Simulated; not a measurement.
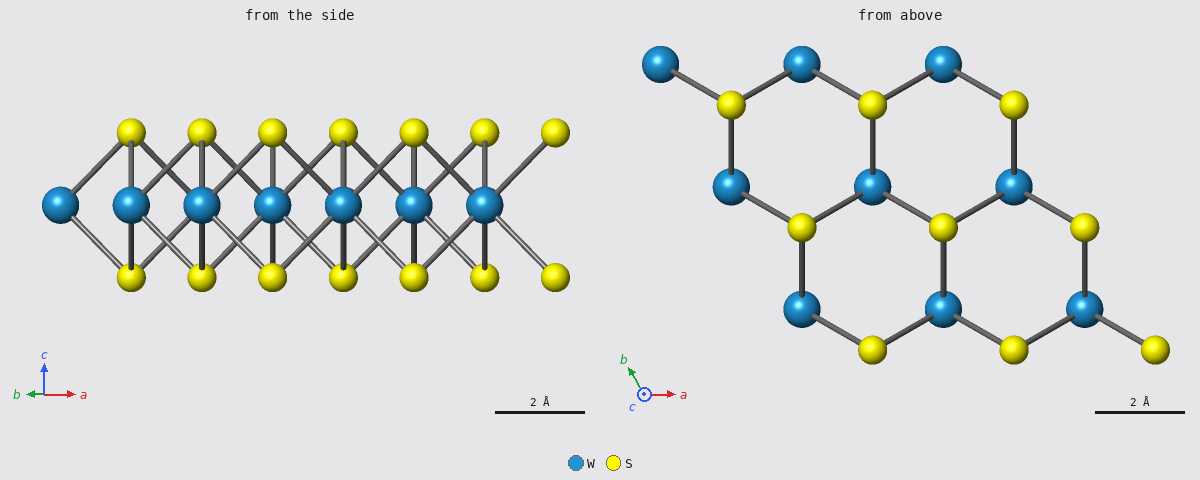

A ball-and-stick picture of a periodic sheet, seen from the side and from above. The surface normal points up in side views; the vacuum is left out. 3×3 cells are drawn in the plane, with atoms at the edges repeated.

The cell holds 1 W, 2 S.

Q: Which elements lie outermost on each side?

A: The top face ends in S, the bottom face in S. The two faces are alike.

Q: How far does the slab extend along the normal?

A: About 3.3 Å from the lowest to the highest atom.

Q: How are the atomic planes stacked?

A: Three planes: S / W / S.

Q: What bonds hold it together?

A: W is surrounded by six S in a trigonal prismatic arrangement at about 2.5 Å. S bonds to three W in a trigonal pyramidal arrangement at about 2.5 Å. Not all metal-metal contacts are counted. The bonds build WS2 layers parallel to the surface.

It goes back to a structure listed in the Materials Project. The cell was then strained or its atoms displaced on purpose. The program was used for an electronic-structure calculation on it.

At this level of theory the run's own cell isn't at rest (forces up to 1.4 eV/Å), so its distances can differ from those at equilibrium, the more so the softer the solid.

Timing: the r2SCAN single point behind this (3 atoms in its input) took 16 s (wall time) on one thread of Arm Neoverse V2, with a peak memory of 0.65 GiB. The command was `dft run input.yaml --threads 1 --pin off --max-ram 2560MiB --backend cpu --events-out ev --progress --plain --runs-dir out`. The host was shared, and the program was a development build.
